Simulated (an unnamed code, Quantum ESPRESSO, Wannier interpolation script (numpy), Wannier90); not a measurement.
# TiPd: intrinsic spin Hall effect, part 2 of 2

Wanted: a Wannier model of TiPd with spin–orbit coupling and its spin Hall conductivity.

Quantum ESPRESSO and Wannier90; PBE, plane waves, spinors with spin–orbit coupling; Wannier interpolation.

So far. Step 2 (The state with spin–orbit coupling): The run, held to time reversal, converged; its Fermi energy lies at 17.02 eV on this program's zero.

In doubt: a PseudoDojo file used here is known to give poor structures and forces, which bears on pressures, cells, forces and phonons.

**7. Sums over the zone**

Level of this step: Wannier interpolation of PBE plane-wave DFT on spinors with spin-orbit coupling, PseudoDojo norm-conserving fully relativistic potentials; rigid bands, intrinsic parts (Wannier interpolation script (numpy)).

The spin Berry curvature peaks sharply where spin–orbit coupling splits states near the Fermi energy, so the sum is repeated on finer meshes, and a temperature smooths the occupation step.

A script takes Wannier90's subspace and gauge as they are, with no iterations of its own, and reads the exact spin matrices. Pairs of states closer than 0.02 eV are damped in the spin and orbital sums (the key broadening serves the optics alone). Meshes are rounded to multiples of the Wannier mesh, and the results are averaged over the point group, which imposes its zeros and equalities. 

berry.in

```
seed = w
model = wannier90
reduce_mesh = true
fermi_energy = 17.02413
temperature = 300
threads = 2
electrons = 14
meshes = 24 24 24  52 52 52  80 80 80
outer_window = 9.48 57.91
frozen_window = 9.48 20.02
broadening = 0.1
```

Launch:

```console
python berry.py berry.in
```

Output:

```text
Wannier interpolation of Berry-phase quantities

 bands 74, functions 36, k-points 64 (4 4 4), neighbours 6
 states in the outer window: 66 to 72; frozen: 20 to 24
 subspace: Omega_I = 26.6566 A^2 [...]; least singular value of the projections 1.53e-01; [...]; share on the trial orbitals 0.9929
 total spread 32.2179 A^2
   n      centre (A)                     spread (A^2)
   1    2.3301    1.5900    1.5900     1.0257
   2    1.5903    0.8499    1.5901     1.0257
   3    1.5900    1.5901    0.8499     1.0257
   4    1.5900    1.5899    0.8499     1.0257
   5    0.8499    1.5900    1.5900     1.0257
   6    0.8499    1.5897    1.5900     1.0257
[...]
sums are averaged over 96 operations of the point group (48 with time reversal)
 Fermi level of the model for 14 electrons at 300 K: 16.9899 eV (-34 meV from the typed one)
 model ready after 6 s

 anomalous Hall conductivity at the Fermi level (S/cm)
   mesh            T = 0: yz          zx          xy    |  T: yz          zx          xy       seconds   points summed
   24   24   24          0.0         0.0         0.0  |         0.0         0.0         0.0      18.5     13824
   52   52   52          0.0         0.0         0.0  |         0.0         0.0         0.0       7.3      5376
   80   80   80          0.0         0.0         0.0  |         0.0         0.0         0.0      24.3     18304
 mesh 24 24 24: spin Hall z:xy x:yz y:zx     -45.8     -45.8     -45.8; orbital    4235.7    4235.7    4235.7; Nernst   0.000   0.000   0.000
 mesh 52 52 52: spin Hall z:xy x:yz y:zx     -70.1     -70.1     -70.1; orbital    4221.7    4221.7    4221.7; Nernst   0.000   0.000   0.000
 mesh 80 80 80: spin Hall z:xy x:yz y:zx     -68.5     -68.5     -68.5; orbital    4225.3    4225.3    4225.3; Nernst   0.000   0.000   0.000
 largest part removed by the averaging on the shifted mesh 24 24 24 (noise of model and mesh): ahc 10, shc 44, ohc 285

 at the Fermi level, T = 300 K: states below 14.000, density of states 3.159 /eV a cell
[...]
plasma energies xx yy zz (eV):    5.850    5.850    5.850
[...]
spin Hall conductivity ((hbar/e) S/cm); rows current, columns field
   x         0.0        0.0        0.0
             0.0        0.0      -68.5
             0.0       68.5        0.0
   y         0.0        0.0       68.5
             0.0        0.0        0.0
           -68.5        0.0        0.0
   z         0.0      -68.5        0.0
            68.5        0.0        0.0
             0.0        0.0        0.0
 orbital (atom-centred) Hall conductivity ((hbar/e) S/cm); rows current, columns field
   x         0.0        0.0        0.0
             0.0        0.0     4225.3
             0.0    -4225.3        0.0
   y         0.0        0.0    -4225.3
             0.0        0.0        0.0
          4225.3        0.0        0.0
   z         0.0     4225.3        0.0
         -4225.3        0.0        0.0
             0.0        0.0        0.0
[...]
done after 56 s
```

It took 56 s on 2 threads of Arm Neoverse V1, shared host; peak memory 0.36 GiB; 1.8 min of CPU time.

The model could not be held against a path, so its sums are not taken as properties.

This step gave:

- least singular value of the projections: 0.1535

**8. Spin Hall conductivity by postw90**

postw90 gives one component by its own formula, as a check of size and sign.

w.win

```
(the same file with)
berry = true
berry_task = shc
shc_method = qiao
berry_kmesh = 12 12 12
shc_alpha = 1
shc_beta = 2
shc_gamma = 3
kubo_adpt_smr = false
kubo_smr_fixed_en_width = 0.02
fermi_energy_min = 16.0241
fermi_energy_max = 18.0241
fermi_energy_step = 0.1
```

Launch:

```console
OMP_NUM_THREADS=1 mpirun -n 2 postw90.x w > shc.out
```

Output:

```text
[excerpt: banners, tables of k-points and intermediate centres left out]
                                    SYSTEM
                                    ------
                              Lattice Vectors (Ang)
                    a_1     3.180000   0.000000   0.000000
                    a_2     0.000000   3.180000   0.000000
                    a_3     0.000000   0.000000   3.180000
                   Unit Cell Volume:      32.15743  (Ang^3)
                        Reciprocal-Space Vectors (Ang^-1)
                    b_1     1.975844   0.000000   0.000000
                    b_2     0.000000   1.975844   0.000000
                    b_3     0.000000   0.000000   1.975844
 *----------------------------------------------------------------------------*
 |   Site       Fractional Coordinate          Cartesian Coordinate (Ang)     |
 +----------------------------------------------------------------------------+
 | ti   1   0.50000   0.50000   0.50000   |    1.59000   1.59000   1.59000    |
 | pd   1   0.00000   0.00000   0.00000   |    0.00000   0.00000   0.00000    |
 *----------------------------------------------------------------------------*
 *-------------------------------- POSTW90 -----------------------------------*
 |  Number of Wannier Functions               :                36             |
 |  Number of electrons per state             :                 1             |
 |  Scissor shift applied to conduction bands :             0.000             |
 |  Number of valence bands                   :       not defined             |
 |  Fermi energy     :      21 steps from   16.024 to   18.024 eV             |
 |  Output verbosity (1=low, 5=high)          :                 1             |
 |  Timing Level (1=low, 5=high)              :                 1             |
[... cut ...]
 +----------------------------------------------------------------------------+
 | Completeness relation is fully satisfied [Eq. (B1), PRB 56, 12847 (1997)]  |
 +----------------------------------------------------------------------------+
 |                  b_k Vectors (Ang^-1) and Weights (Ang^2)                  |
 |                  ----------------------------------------                  |
 |            No.         b_k(x)      b_k(y)      b_k(z)        w_b           |
 |            ---        --------------------------------     --------        |
 +----------------------------------------------------------------------------+
 |                           b_k Directions (Ang^-1)                          |
 |                           -----------------------                          |
 |            No.           x           y           z                         |
 |            ---        --------------------------------                     |
 +----------------------------------------------------------------------------+
 Reading restart information from file w.chk :
 written on   at 20:22:46 ... done
 Reading overlaps from w.mmn in get_AA_R
 Reading spin matrices from w.spn in get_SS_R : Created
 Reading spin matrices from w.spn in get_SHC_R : Created
 Reading overlaps from w.mmn in get_SHC_R
 Properties calculated in module  b e r r y
   * Spin Hall Conductivity
     Qiao's SHC (Phys.Rev.B 98.214402)
     Fermi energy scan
 Calculation started
   k-points       wall      diff
 Interpolation grid: 12 12 12
 Using fixed smearing
       fixed smearing width    0.020 eV
 Output data files related to Spin Hall conductivity:
   * w-shc-fermiscan.dat
 All done: postw90 exiting
```

T = 0 K, mesh [12, 12, 12]. The spin Hall conductivity, z:xy by shift of the Fermi energy, zero at the Fermi energy typed for the model:

| shift of the Fermi energy (eV) | spin Hall conductivity, z:xy ((hbar/e) S/cm) |
| --- | --- |
| -1.000 | 1191 |
| -0.900 | 1000 |
| -0.800 | 239 |
| -0.700 | 282 |
| -0.600 | 52.5 |
| -0.500 | 119 |
| -0.400 | 192 |
| -0.300 | 148 |
| -0.200 | 74.8 |
| -0.100 | 33.2 |
| 0.000 | 327 |
| 0.100 | -68.2 |
| 0.200 | 83 |
| 0.300 | 93.5 |
| 0.400 | 233 |
| 0.500 | 1951 |
| 0.600 | 86.7 |
| 0.700 | -7.9 |
| 0.800 | -273 |
| 0.900 | -46.9 |
| 1.000 | 224 |

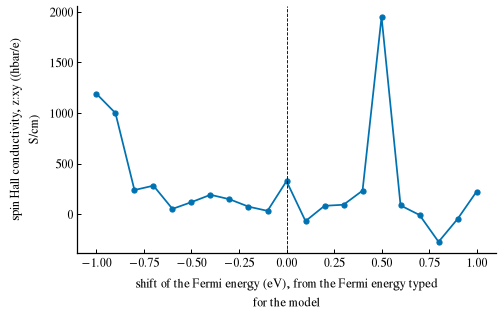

Spin Hall conductivity, z:xy against shift of the Fermi energy.

The scan is centred on the Fermi energy typed for the model. At zero temperature and on this coarse mesh it is a rough check.

**9. What came out**

| Quantity | Value |
| --- | --- |
| Hall conductivities | none obtained |

What this shows: No Hall value is taken from this chain: the model could not be checked on a path, as told above.

[Logs and program files are shortened in this print: banners, set-up blocks, solver, clock and traceback lines can be left out without a mark of their own.]

[Logs are printed without paths, hosts, clocks, repeated set-up lines and the standing remarks that a program may print on its own settings, such as how far it seeks lower states.]

[Hosts, paths, dates, database ids (printed as entryN), source tags and the programs' standing remarks are cut or masked in the printed files.]

[Where a cell is said to come from a database of computed structures, the database is the Materials Project.]

[Lattice constants of own cells that a recipe calls measured were typed without a cited source.]

[This study's Quantum ESPRESSO runs used version 7.5.]
